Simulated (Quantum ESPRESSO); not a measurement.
Relaxation of cell and atoms of FePt (part 1 of 2)

- system: FePt (P4/mmm, 2 atoms in the cell)
- method: Kohn-Sham DFT of a periodic cell, PBEsol, PseudoDojo 0.4.1 SR PBEsol standard, spin-polarised (Quantum ESPRESSO 7.5)

The structure derives from an entry of the Crystallography Open Database.

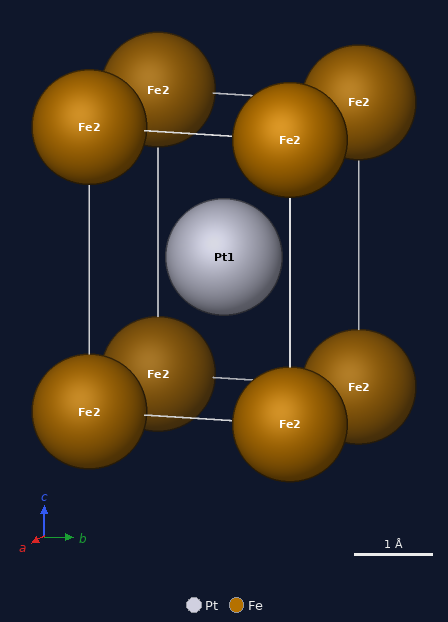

Fig. 1: The input geometry (spheres-only view of the cell of the calculation, seen slightly off an axis; atoms are numbered from 1 in the order of the input).

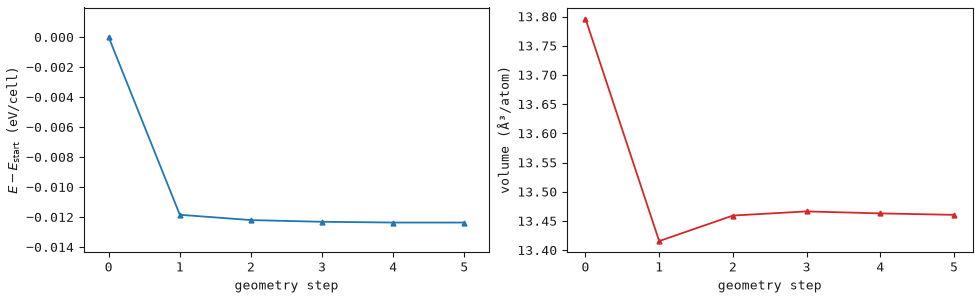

Fig. 2: Progress of the relaxation, step by step (steps are counted from 0).

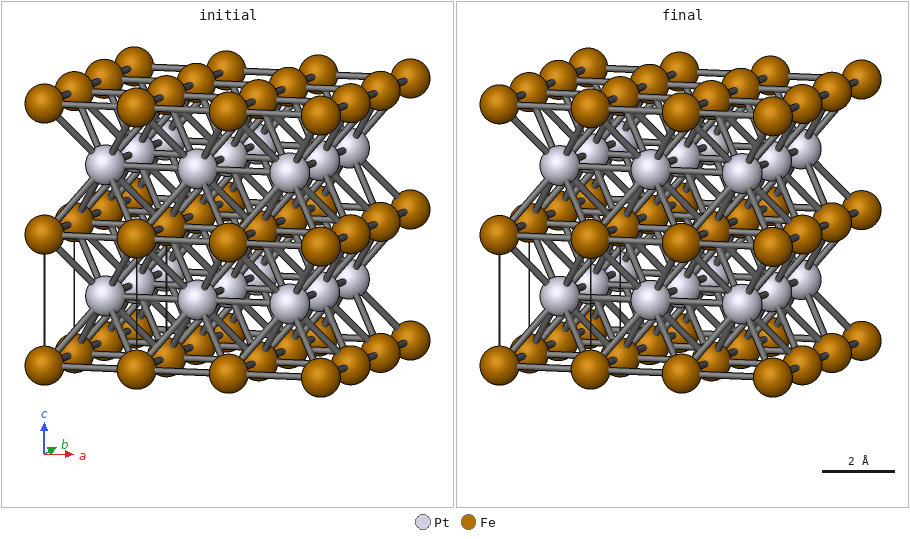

Fig. 3: Before (left) and after (right) the relaxation, at one scale (ball-and-stick view of the cell of the calculation, repeated 3 × 3 × 2, seen slightly off an axis). No atom moves by more than 0.005 Å relative to the cell. The volume changes by −2.4 %, with a = b 2.724 → 2.694 Å (−1.1 %), c 3.720 → 3.709 Å (−0.3 %). Among the contacts that change: Pt1–Pt1 2.724 → 2.694 Å, Fe2–Fe2 2.724 → 2.694 Å, Pt1–Fe2 2.677 → 2.659 Å. The space group stays P4/mmm (No. 123). Over 5 geometry steps the energy falls by 12.4 meV per cell of the calculation. All forces vanish by symmetry, so only the cell relaxes. (Atoms are counted from 1 in the order of the input.)

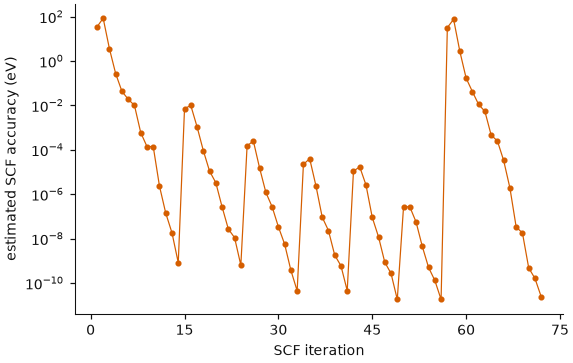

Fig. 4: Convergence of the self-consistent field: estimated SCF accuracy against the iteration. The field takes 72 iterations in all.

The input and output of the run follow.

Input file:
```
&CONTROL
  calculation = 'vc-relax'
  prefix = 'pwscf'
  outdir = './tmp'
  pseudo_dir = './pseudo'
  tprnfor = .true.
  tstress = .true.
  disk_io = 'low'
  nstep = 40
  forc_conv_thr = 0.0004
  etot_conv_thr = 1d-05
/
&SYSTEM
  ibrav = 0
  nat = 2
  ntyp = 2
  ecutwfc = 90
  nbnd = 28
  occupations = 'smearing'
  smearing = 'fd'
  degauss = 0.00367493
  nspin = 2
  starting_magnetization(1) = 0
  starting_magnetization(2) = 0.1875
/
&ELECTRONS
  conv_thr = 4d-10
  electron_maxstep = 120
  mixing_beta = 0.3
/
&IONS
  ion_dynamics = 'bfgs'
/
&CELL
  cell_dynamics = 'bfgs'
  press = 0
  press_conv_thr = 0.3
/
ATOMIC_SPECIES
Pt   195.0840 Pt.upf
Fe    55.8450 Fe.upf
CELL_PARAMETERS bohr
   5.1466691004    0.0000000000    0.0000000000
   0.0000000000    5.1466691004    0.0000000000
   0.0000000000    0.0000000000    7.0297811836
ATOMIC_POSITIONS bohr
Pt     2.5733345502    2.5733345502    3.5148905918
Fe     0.0000000000    0.0000000000    0.0000000000
K_POINTS automatic
8 8 6 0 0 0
```

Run as:
```bash
OMP_NUM_THREADS=1 pw.x -in pw.in > pw.out
```

Output:
```
This program is part of the open-source Quantum ESPRESSO suite
     for quantum simulation of materials; please cite
         "P. Giannozzi et al., J. Phys.:Condens. Matter 21 395502 (2009);
         "P. Giannozzi et al., J. Phys.:Condens. Matter 29 465901 (2017);
         "P. Giannozzi et al., J. Chem. Phys. 152 154105 (2020);
          URL
     in publications or presentations arising from this work. More details at

     Message from routine setup:
     using ibrav=0 with symmetry is DISCOURAGED, use correct ibrav instead

     G-vector sticks info
     --------------------
     sticks:   dense  smooth     PW     G-vecs:    dense   smooth      PW
     Sum         757     757    233                21511    21511    3583

     Using Slab Decomposition

     bravais-lattice index     =            0
     lattice parameter (alat)  =       5.1467  a.u.
     unit-cell volume          =     186.2063 (a.u.)^3
     number of atoms/cell      =            2
     number of atomic types    =            2
     number of electrons       =        34.00
     number of Kohn-Sham states=           28
     kinetic-energy cutoff     =      90.0000  Ry
     charge density cutoff     =     360.0000  Ry
     scf convergence threshold =      4.0E-10
     mixing beta               =       0.3000
     number of iterations used =            8  plain     mixing
     energy convergence thresh.=      1.0E-05
     force convergence thresh. =      4.0E-04
     press convergence thresh. =      3.0E-01
     Exchange-correlation= PBESOL
                           (   1   4  10   8   0   0   0)
     nstep                     =           40

     celldm(1)=   5.146669  celldm(2)=   0.000000  celldm(3)=   0.000000
     celldm(4)=   0.000000  celldm(5)=   0.000000  celldm(6)=   0.000000

     crystal axes: (cart. coord. in units of alat)
               a(1) = (   1.000000   0.000000   0.000000 )
               a(2) = (   0.000000   1.000000   0.000000 )
               a(3) = (   0.000000   0.000000   1.365889 )

     reciprocal axes: (cart. coord. in units 2 pi/alat)
               b(1) = (  1.000000  0.000000  0.000000 )
               b(2) = (  0.000000  1.000000  0.000000 )
               b(3) = (  0.000000  0.000000  0.732124 )

     PseudoPot. # 1 for Pt read from file:
     Pt.upf
     Pseudo is Norm-conserving + core correction, Zval = 18.0
     Generated using ONCVPSP code by D. R. Hamann
     Using radial grid of 1358 points,  8 beta functions with:
                l(1) =   0
                l(2) =   0
                l(3) =   1
                l(4) =   1
                l(5) =   2
                l(6) =   2
                l(7) =   3
                l(8) =   3

     PseudoPot. # 2 for Fe read from file:
     Fe.upf
     Pseudo is Norm-conserving + core correction, Zval = 16.0
     Generated using ONCVPSP code by D. R. Hamann
     Using radial grid of 1426 points,  6 beta functions with:
                l(1) =   0
                l(2) =   0
                l(3) =   1
                l(4) =   1
                l(5) =   2
                l(6) =   2

     atomic species   valence    mass     pseudopotential
     Pt               18.00   195.08400     Pt( 1.00)
     Fe               16.00    55.84500     Fe( 1.00)

     Starting magnetic structure
     atomic species   magnetization
     Pt              0.000
     Fe              0.188

     16 Sym. Ops., with inversion, found

   Cartesian axes

     site n.     atom                  positions (alat units)
         1        Pt     tau(   1) = (   0.5000000   0.5000000   0.6829447  )
         2        Fe     tau(   2) = (   0.0000000   0.0000000   0.0000000  )

     number of k points=    60  Fermi-Dirac smearing, width (Ry)=  0.0037
                       cart. coord. in units 2pi/alat
        k(    1) = (   0.0000000   0.0000000   0.0000000), wk =   0.0026042
        k(    2) = (   0.0000000   0.0000000   0.1220206), wk =   0.0052083
        k(    3) = (   0.0000000   0.0000000   0.2440412), wk =   0.0052083
        k(    4) = (   0.0000000   0.0000000  -0.3660618), wk =   0.0026042
        k(    5) = (   0.0000000   0.1250000   0.0000000), wk =   0.0104167
        k(    6) = (   0.0000000   0.1250000   0.1220206), wk =   0.0208333
        k(    7) = (   0.0000000   0.1250000   0.2440412), wk =   0.0208333
        k(    8) = (   0.0000000   0.1250000  -0.3660618), wk =   0.0104167
        k(    9) = (   0.0000000   0.2500000   0.0000000), wk =   0.0104167
        k(   10) = (   0.0000000   0.2500000   0.1220206), wk =   0.0208333
        k(   11) = (   0.0000000   0.2500000   0.2440412), wk =   0.0208333
        k(   12) = (   0.0000000   0.2500000  -0.3660618), wk =   0.0104167
        k(   13) = (   0.0000000   0.3750000   0.0000000), wk =   0.0104167
        k(   14) = (   0.0000000   0.3750000   0.1220206), wk =   0.0208333
        k(   15) = (   0.0000000   0.3750000   0.2440412), wk =   0.0208333
        k(   16) = (   0.0000000   0.3750000  -0.3660618), wk =   0.0104167
        k(   17) = (   0.0000000  -0.5000000   0.0000000), wk =   0.0052083
        k(   18) = (   0.0000000  -0.5000000   0.1220206), wk =   0.0104167
        k(   19) = (   0.0000000  -0.5000000   0.2440412), wk =   0.0104167
        k(   20) = (   0.0000000  -0.5000000  -0.3660618), wk =   0.0052083
        k(   21) = (   0.1250000   0.1250000   0.0000000), wk =   0.0104167
        k(   22) = (   0.1250000   0.1250000   0.1220206), wk =   0.0208333
        k(   23) = (   0.1250000   0.1250000   0.2440412), wk =   0.0208333
        k(   24) = (   0.1250000   0.1250000  -0.3660618), wk =   0.0104167
        k(   25) = (   0.1250000   0.2500000   0.0000000), wk =   0.0208333
        k(   26) = (   0.1250000   0.2500000   0.1220206), wk =   0.0416667
        k(   27) = (   0.1250000   0.2500000   0.2440412), wk =   0.0416667
        k(   28) = (   0.1250000   0.2500000  -0.3660618), wk =   0.0208333
        k(   29) = (   0.1250000   0.3750000   0.0000000), wk =   0.0208333
        k(   30) = (   0.1250000   0.3750000   0.1220206), wk =   0.0416667
        k(   31) = (   0.1250000   0.3750000   0.2440412), wk =   0.0416667
        k(   32) = (   0.1250000   0.3750000  -0.3660618), wk =   0.0208333
        k(   33) = (   0.1250000  -0.5000000   0.0000000), wk =   0.0104167
        k(   34) = (   0.1250000  -0.5000000   0.1220206), wk =   0.0208333
        k(   35) = (   0.1250000  -0.5000000   0.2440412), wk =   0.0208333
        k(   36) = (   0.1250000  -0.5000000  -0.3660618), wk =   0.0104167
        k(   37) = (   0.2500000   0.2500000   0.0000000), wk =   0.0104167
        k(   38) = (   0.2500000   0.2500000   0.1220206), wk =   0.0208333
        k(   39) = (   0.2500000   0.2500000   0.2440412), wk =   0.0208333
        k(   40) = (   0.2500000   0.2500000  -0.3660618), wk =   0.0104167
        k(   41) = (   0.2500000   0.3750000   0.0000000), wk =   0.0208333
        k(   42) = (   0.2500000   0.3750000   0.1220206), wk =   0.0416667
        k(   43) = (   0.2500000   0.3750000   0.2440412), wk =   0.0416667
        k(   44) = (   0.2500000   0.3750000  -0.3660618), wk =   0.0208333
        k(   45) = (   0.2500000  -0.5000000   0.0000000), wk =   0.0104167
        k(   46) = (   0.2500000  -0.5000000   0.1220206), wk =   0.0208333
        k(   47) = (   0.2500000  -0.5000000   0.2440412), wk =   0.0208333
        k(   48) = (   0.2500000  -0.5000000  -0.3660618), wk =   0.0104167
        k(   49) = (   0.3750000   0.3750000   0.0000000), wk =   0.0104167
        k(   50) = (   0.3750000   0.3750000   0.1220206), wk =   0.0208333
        k(   51) = (   0.3750000   0.3750000   0.2440412), wk =   0.0208333
        k(   52) = (   0.3750000   0.3750000  -0.3660618), wk =   0.0104167
        k(   53) = (   0.3750000  -0.5000000   0.0000000), wk =   0.0104167
        k(   54) = (   0.3750000  -0.5000000   0.1220206), wk =   0.0208333
        k(   55) = (   0.3750000  -0.5000000   0.2440412), wk =   0.0208333
        k(   56) = (   0.3750000  -0.5000000  -0.3660618), wk =   0.0104167
        k(   57) = (  -0.5000000  -0.5000000   0.0000000), wk =   0.0026042
        k(   58) = (  -0.5000000  -0.5000000   0.1220206), wk =   0.0052083
        k(   59) = (  -0.5000000  -0.5000000   0.2440412), wk =   0.0052083
        k(   60) = (  -0.5000000  -0.5000000  -0.3660618), wk =   0.0026042

     Dense  grid:    21511 G-vectors     FFT dimensions: (  32,  32,  45)
```

Timing: the PBEsol cell relaxation behind this (2 atoms in its input) needed 11 min on one thread of Intel Xeon Platinum 8175M (Skylake/Cascade Lake). The host was shared with other jobs, which can slow a run.
